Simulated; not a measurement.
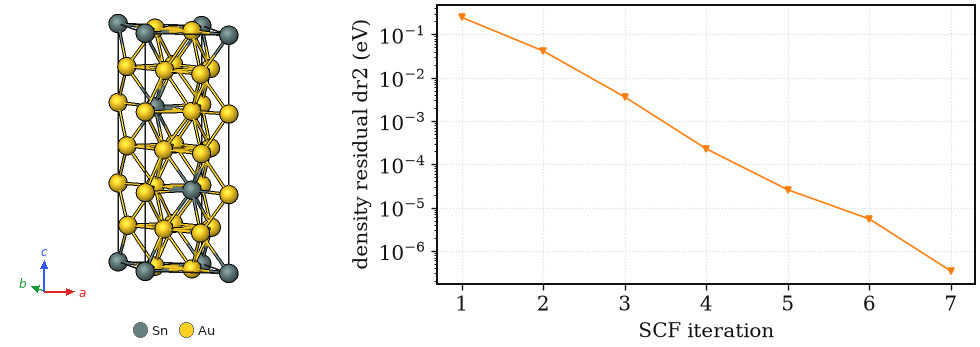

Beside the plot: the structure in its conventional cell.

The plot shows the SCF iterations of a calculation: density residual dr2. The starting density is a sum of atomic densities corrected by a trained network.

System: SnAu5 (R32, 6 atoms in the cell).
Method: DFT r2SCAN, scalar-relativistic, plane waves, PAW; cutoff 500 eV, 18×18×18 k-mesh, Gaussian smearing of 0.1 eV.

**How did this run end?**

It was still iterating, at step 7, when the time limit ended it. The residual is still falling at the last step (down to 3 × 10⁻⁷). From the first spectrum the program read the system as a metal and chose the Kerker preconditioner.

The r2SCAN single point behind this was stopped at its time limit after 7.4 min of wall time on one thread of Intel Xeon Platinum 8488C (Sapphire Rapids). Shared host; development build.
